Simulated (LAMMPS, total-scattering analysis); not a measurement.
**Total scattering from 31SiO2-58GeO2-4Fe2O3-4K2O-3Na2O (mol %) at 300 K**

The model: classical molecular dynamics (LAMMPS) with the Morse and Coulomb pair potential with partial charges (Pedone, Malavasi, Menziani, Cormack and Segre, J. Phys. Chem. B 110, 11780 (2006)); 601 atoms; 601 atoms placed at random at 3.17 g/cm^3, melted at 3500 K for 8 ps, cooled at 150 K/ps. Composition: Si 10.2, Ge 19.0, Fe 2.7, K 2.3, Na 1.7, O 64.2 atom %. Production: 20 frames 0.4 ps apart at 300 K, zero pressure.

The totals are in Faber–Ziman form. Below 4 Å⁻¹ the partials are summed on the cell's own reciprocal vectors (from 0.30 Å⁻¹) and folded with a Gaussian of σ = 0.07 Å⁻¹; above it they are transforms of g(r) out to 10.3 Å, tapered over the last 40 %. X-rays take neutral-atom form factors, neutrons coherent lengths (Si 4.15071, Ge 8.185, Fe 9.45, K 3.67, Na 3.63, O 5.8037 fm). G(r) = 4πrρ₀[g(r) − 1] carries the resolution of a Lorch-windowed transform up to 20 Å⁻¹. The patterns are simulated, not measured. The potential has fixed partial charges and no three-body term, so angles and changes of cation coordination with composition are its weak points, and some glasses come out too dense.

Predict the density, the maxima of S(Q) and G(r), and the first shells.

Density 3.375 g/cm³, ρ₀ = 0.0685 Å⁻³. Mean square displacements over the run: Si 0.04, Ge 0.04, Fe 0.04, K 0.26, Na 0.96, O 0.06 Å²; the sample is rigid on the time of the run.

Maxima of S(Q), Q in Å⁻¹ (height): X-ray: 1.98 (1.48), 4.44 (1.58), 6.16 (1.07), 8.03 (1.21), 11.83 (1.11), 15.53 (1.06); neutron: 1.75 (1.24), 4.84 (1.39), 7.71 (1.21), 12.00 (1.09), 15.53 (1.05). Weak or low-Q maxima rest on few vectors and may or may not be a real pre-peak: neutron 0.53 (0.53).

```tsv
Q (Å⁻¹)	X-ray	neutron
0.60	-0.03	0.40
0.85	-0.12	0.23
1.10	0.05	0.39
1.35	0.35	0.61
1.60	1.09	1.02
1.85	1.45	1.18
2.10	1.35	0.91
2.35	0.85	0.50
2.60	0.64	0.60
2.85	0.39	0.72
3.10	0.39	0.79
3.35	0.65	0.89
3.60	0.91	0.91
3.85	1.01	0.95
4.10	1.29	1.06
4.35	1.55	1.22
4.60	1.51	1.34
4.85	1.22	1.38
5.10	0.92	1.31
5.35	0.78	1.10
5.60	0.81	0.91
5.85	0.96	0.83
6.10	1.07	0.80
6.35	1.02	0.77
6.60	0.87	0.75
6.85	0.75	0.80
7.10	0.78	0.92
7.35	0.95	1.09
7.60	1.11	1.20
7.85	1.19	1.19
8.10	1.21	1.14
8.35	1.16	1.09
8.60	1.08	1.05
8.85	0.98	1.01
9.10	0.91	0.96
9.35	0.92	0.95
9.60	0.96	0.96
9.85	0.97	0.95
10.10	0.97	0.95
10.35	0.96	0.94
10.60	0.93	0.93
10.85	0.93	0.93
11.10	0.96	0.97
11.35	1.04	1.03
11.60	1.10	1.07
11.85	1.11	1.09
```

Maxima of G(r), r in Å (Å⁻²): X-ray: 1.72 (2.89), 3.31 (2.57), 4.36 (1.01), 6.04 (0.13), 7.43 (0.28); neutron: 1.72 (3.24), 2.71 (0.78), 3.35 (0.02), 4.34 (0.82), 5.18 (0.27), 7.47 (0.20).

| pair | first peak (Å) | g there | first minimum (Å) | g there | neighbours | X-ray weight (f = Z) | neutron weight |
| --- | --- | --- | --- | --- | --- | --- | --- |
| Si–O | 1.61 | 21.6 | 2.06 | 0.00 | 4.0 O per Si, 0.6 Si per O | 0.08 | 0.08 |
| Ge–O | 1.73 | 19.1 | 2.22 | 0.04 | 4.1 O per Ge, 1.2 Ge per O | 0.32 | 0.31 |
| Fe–O | 1.98 | 7.8 | 2.64 | 0.18 | 5.2 O per Fe, 0.2 Fe per O | 0.04 | 0.05 |
| Na–O | 2.27 | 2.7 | 2.92 | 0.60 | 3.8 O per Na, 0.1 Na per O | 0.01 | 0.01 |
| O–O | 2.71 | 3.8 | 3.62 | 0.63 | 8.6 | 0.14 | 0.37 |
| K–O | 2.89 | 2.2 | 4.02 | 0.83 | 11.2 O per K, 0.4 K per O | 0.02 | 0.02 |
| K–Na | 3.02 | 2.7 | 4.22 | 0.37 | 0.4 Na per K, 0.5 K per Na | 0.00 | 0.00 |
| Si–Na | 3.07 | 2.0 | 4.04 | 0.57 | 0.3 Na per Si, 1.8 Si per Na | 0.00 | 0.00 |
| Si–Si | 3.15 | 6.6 | 3.52 | 0.07 | 1.3 | 0.01 | 0.00 |
| Si–Fe | 3.23 | 4.5 | 3.90 | 0.03 | 0.5 Fe per Si, 1.8 Si per Fe | 0.01 | 0.01 |

Bonded neighbours (only these pairs count: cutoffs Si–O 2.06 Å, Ge–O 2.22 Å, Fe–O 2.64 Å, K–O 4.02 Å, Na–O 2.92 Å): Si: 4 100 %; Ge: 4 87 %, 5 13 %; Fe: 4 12 %, 5 55 %, 6 33 %; K: 7 3.6 %, 8 5.4 %, 9 5.4 %, 10 20 %, 11 25 %, 12 27 %, 13 5.4 %, 14 1.8 %, 15 5.4 %, 16 1.8 %; Na: 2 2.5 %, 3 30 %, 4 50 %, 5 10 %, 6 7.5 %. For K–O and Na–O g doesn't fall to zero at the cutoff, so those shares hang on where it is put. Bridging oxygens per network former of four or fewer bonds: Si: Q1 1.6 %, Q2 1.6 %, Q3 25 %, Q4 72 %; Ge: Q2 3.0 %, Q3 22 %, Q4 75 %. Oxygen by network formers bound (Si, B, P, Ge and Al count): one 15 %, two 85 %. O–Si–O peak at 106°, O–Ge–O peak at 106° and Ge–O–Ge peak at 146°. These counts come from 4 frames.

Anions around each cation, with the position of the first peak: K 11.2 (K–O 2.89 Å, to 4.02 Å, a soft count), Na 3.8 (Na–O 2.27 Å, to 2.92 Å, a soft count), Fe 5.2 (Fe–O 1.98 Å, to 2.64 Å) and Ge 4.1 (Ge–O 1.73 Å, to 2.22 Å). The weights that differ most between the probes (X-ray, neutron): O–O 0.14 and 0.37, Ge–Ge 0.19 and 0.06 and Si–Ge 0.09 and 0.04.

The first neutron maximum, at 1.75 Å⁻¹, has Q r₁ = 3.0 with the shortest distance r₁, far below the 7.7 of dense packing: it marks order on a period of 2π/Q = 3.6 Å, beyond the first neighbours.

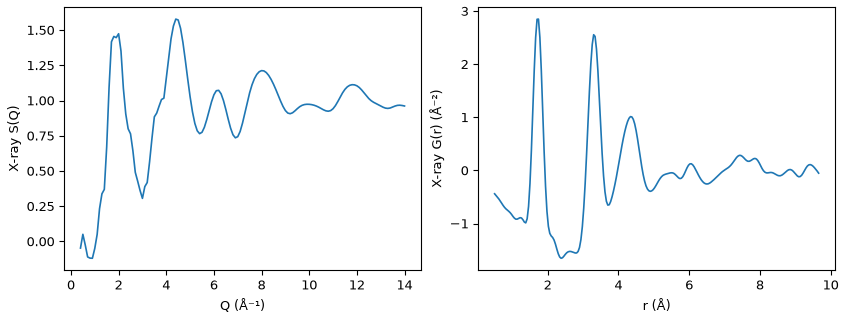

S(Q) and G(r).

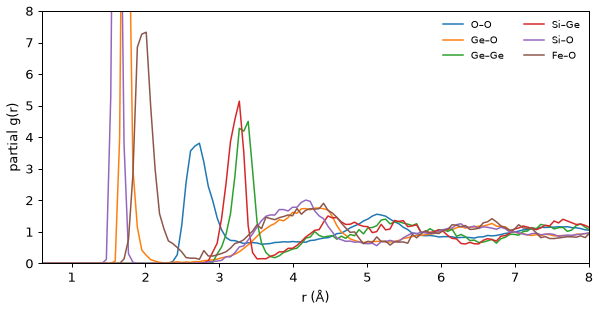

The partial pair functions with most weight.

Run time: 69 s on 1 thread of AMD EPYC 9R14 (Zen 4), shared host (LAMMPS, dynamics of 22270 steps in all, K14Na10Fe16Si61Ge114O386, 601 atoms).

[Logs are printed without paths, hosts, clocks, repeated set-up lines and the standing remarks that a program may print on its own settings, such as how far it seeks lower states.]
